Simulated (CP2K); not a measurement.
# O3 (ozone) at PM6

What is the vertical singlet–triplet gap of O3 (ozone) at PM6? 

The results are computed with CP2K 2026.2.

19 further runs of the same task are left out: 15 that didn't finish, 4 set aside as unsound or not needed.

**What was measured.**

NIST CCCBDB quotes, for the gas: dipole moment 0.53 D.

The runs below are set against these values where they give the same quantity.

## (1) The system as given

O3 has 3 atoms, charge 0, and is taken as a singlet. As SMILES, `O=[O+][O-]`. The shape is that of a PBE0-D4/def2-TZVP optimisation.

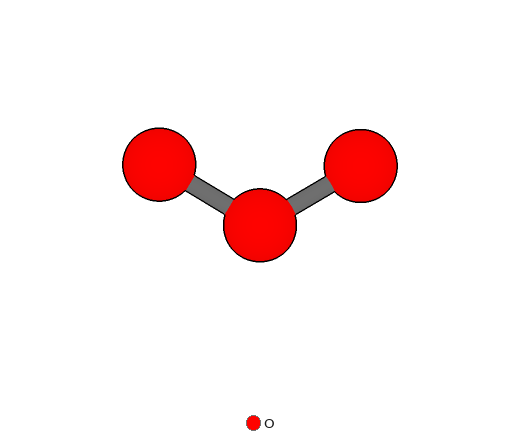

Viewed from a chosen angle; oxygen red.

## (2) The energy at PM6

File molecule.xyz:

```xyz
3

O      0.848700    -0.535900     0.409500
O     -0.228900    -0.317600    -0.159400
O     -0.619800     0.853500    -0.250100
```

File calc.inp:

```
&global
  project_name calc
  run_type ENERGY
  print_level MEDIUM
&end global

&force_eval
  method QS
  &dft
    ! Quickstep
    &qs
      method PM6
      eps_default 1.0E-10
      &se
        &coulomb
          cutoff [angstrom] 50
          rc_range [angstrom] 0
        &end coulomb
        &exchange
          cutoff [angstrom] 50
          rc_range [angstrom] 0
        &end exchange
      &end se
    &end qs
    &poisson
      periodic NONE
      poisson_solver ANALYTIC
    &end poisson
    ! SCF settings
    &scf
      scf_guess ATOMIC
      eps_scf 1.0E-06
      max_scf 100
      added_mos 4
      &diagonalization
        algorithm STANDARD
      &end diagonalization
      &mixing
        method DIRECT_P_MIXING
        alpha 0.4
      &end mixing
    &end scf
    ! extra output
    &print
      &moments
        periodic F
        reference COM
        max_moment 1
      &end moments
      &mo ON
        energies T
        occupation_numbers T
        ndigits 6
        &each
          qs_scf 0
        &end each
        add_last NUMERIC
      &end mo
      &hirshfeld OFF
      &end hirshfeld
    &end print
  &end dft
  ! atoms, cell and kinds
  &subsys
    ! vacuum box
    &cell
      abc 11.5 11.4 10.7
      periodic NONE
    &end cell
    &topology
      coord_file_name molecule.xyz
      coord_file_format XYZ
      &center_coordinates
      &end center_coordinates
    &end topology
  &end subsys
&end force_eval
```

Run with:

```console
$ OMP_NUM_THREADS=1 cp2k.psmp -i calc.inp > calc.out 2>&1
```

The log of the run:

```text
CP2K| version string:                                       CP2K version 2026.2
[...]
 GLOBAL| Method name                                                        CP2K
[...]
 GLOBAL| Run type                                                         ENERGY
[...]
 *** WARNING in qs_environment.F:2210 :: More added MOs requested than     ***
 *** available. The full set of unoccupied MOs will be used. Use           ***
 *** 'ADDED_MOS -1' to always use all available MOs and to get rid of this ***
[...]
                             - Atoms:                                          3
[...]
                             - Spherical basis functions:                     12
[...]
 Number of electrons:                                                         18
[...]
     1 P_Mix/Diag. 0.40E+00    0.0     0.76883305       -29.1191128661 -2.91E+01
[...]
    14 DIIS/Diag.  0.21E-07    0.0     0.00000007       -31.8605275038 -8.60E-13
  *** SCF run converged in    14 steps ***
  Core-core repulsion energy [eV]:                            816.74031685582554
  Core Hamiltonian energy [eV]:                             -1433.62040977817674
  Two-electron integral energy [eV]:                         -500.17790171045539
  Electronic energy [eV]:                                   -1683.70936063340446
  Total energy [eV]:                                         -866.96904377757880
  Atomic reference energy [eV]:                               869.12982143929628
  Heat of formation [kcal/mol]:                                49.82872057005618
[...]
 SE_DIPOLE| Moment [Debye]          1.07053666       1.48529628       0.74548547
 SE_DIPOLE| Derivative [a.u.]       0.00000000       0.00000000       0.00000000
 ENERGY| Total FORCE_EVAL ( QS ) energy [hartree]            -31.860527503774556
[...]
```

Wall time 0.28 s (1 thread of Arm Neoverse V1, shared host).

## (3) The triplet, same level

molecule.xyz is that of step 2.

File molecule.inp:

```
&FORCE_EVAL
  METHOD QUICKSTEP
  &DFT
    MULTIPLICITY 3
    UKS T
    &QS
      METHOD PM6
      EPS_DEFAULT 1.0E-10
      &SE
        &COULOMB
          CUTOFF [angstrom] 50
          RC_RANGE [angstrom] 0
        &END COULOMB
        &EXCHANGE
          CUTOFF [angstrom] 50
          RC_RANGE [angstrom] 0
        &END EXCHANGE
      &END SE
    &END QS
    &POISSON
      PERIODIC NONE
      POISSON_SOLVER ANALYTIC
    &END POISSON
    &SCF
      SCF_GUESS ATOMIC
      EPS_SCF 1.0E-06
      MAX_SCF 100
      ADDED_MOS 4
      &DIAGONALIZATION
        ALGORITHM STANDARD
      &END DIAGONALIZATION
      &MIXING
        METHOD DIRECT_P_MIXING
        ALPHA 0.4
      &END MIXING
    &END SCF
    &PRINT
      &MOMENTS
        PERIODIC F
        REFERENCE COM
        MAX_MOMENT 1
      &END MOMENTS
      &MO ON
        ENERGIES T
        OCCUPATION_NUMBERS T
        NDIGITS 6
        &EACH
          QS_SCF 0
        &END EACH
        ADD_LAST NUMERIC
      &END MO
      &HIRSHFELD OFF
      &END HIRSHFELD
    &END PRINT
  &END DFT
  &SUBSYS
    &CELL
      ABC 11.5 11.4 10.7
      PERIODIC NONE
    &END CELL
    &TOPOLOGY
      COORD_FILE_NAME molecule.xyz
      COORD_FILE_FORMAT XYZ
      &CENTER_COORDINATES
      &END CENTER_COORDINATES
    &END TOPOLOGY
  &END SUBSYS
&END FORCE_EVAL

&GLOBAL
  PROJECT_NAME molecule
  RUN_TYPE ENERGY
  PRINT_LEVEL MEDIUM
&END GLOBAL
```

Run with:

```console
$ OMP_NUM_THREADS=1 cp2k.psmp molecule.inp > molecule.out
```

The log of the run:

```text
CP2K| version string:                                       CP2K version 2026.2
[...]
 GLOBAL| Method name                                                        CP2K
[...]
 GLOBAL| Run type                                                         ENERGY
[...]
 *** WARNING in qs_environment.F:2210 :: More added MOs requested than     ***
 *** available. The full set of unoccupied MOs will be used. Use           ***
 *** 'ADDED_MOS -1' to always use all available MOs and to get rid of this ***
[...]
                             - Atoms:                                          3
[...]
                             - Spherical basis functions:                     12
[...]
 Number of electrons:                                                         10
[...]
     1 P_Mix/Diag. 0.40E+00    0.0     0.38743673       -29.1191128661 -2.91E+01
[...]
    21 DIIS/Diag.  0.25E-06    0.0     0.00000089       -31.8133852954  2.25E-12
  *** SCF run converged in    21 steps ***
  Core-core repulsion energy [eV]:                            816.74031685582554
  Core Hamiltonian energy [eV]:                             -1429.89982646421640
  Two-electron integral energy [eV]:                         -505.05345888116955
  Electronic energy [eV]:                                   -1682.42655590480103
  Total energy [eV]:                                         -865.68623904897561
  Atomic reference energy [eV]:                               869.12982143929628
  Heat of formation [kcal/mol]:                                79.41090271678723
[...]
 SE_DIPOLE| Moment [Debye]          0.53978452       0.74880407       0.37587600
 SE_DIPOLE| Derivative [a.u.]       0.00000000       0.00000000       0.00000000
 ENERGY| Total FORCE_EVAL ( QS ) energy [hartree]            -31.813385295375106
[...]
```

Run time: 0.3 s. Hardware: 1 thread of Arm Neoverse V1, shared host.

## (4) Outcome

At PM6:

| quantity | value |
| --- | --- |
| singlet: total energy | -31.86053 Eh |
| singlet: dipole moment | 1.98 D |
| singlet: HOMO energy | -11.65 eV |
| singlet: LUMO energy | -2.42 eV |
| singlet: HOMO–LUMO gap | 9.23 eV |
| singlet: heat of formation | 49.8 kcal/mol |
| triplet: total energy | -31.81339 Eh |
| triplet: dipole moment | 1.00 D |
| triplet: HOMO energy (highest over α and β) | -10.49 eV |
| triplet: LUMO energy (lowest over α and β) | -3.63 eV |
| triplet: heat of formation | 79.4 kcal/mol |
| vertical energy of the triplet above the singlet | 1.283 eV |

In words: At this shape the triplet lies 1.28 eV (30 kcal/mol) above the singlet. The measured dipole moment is 0.53 D (NIST CCCBDB); the computed value is 1.45 D (273 %) too high.
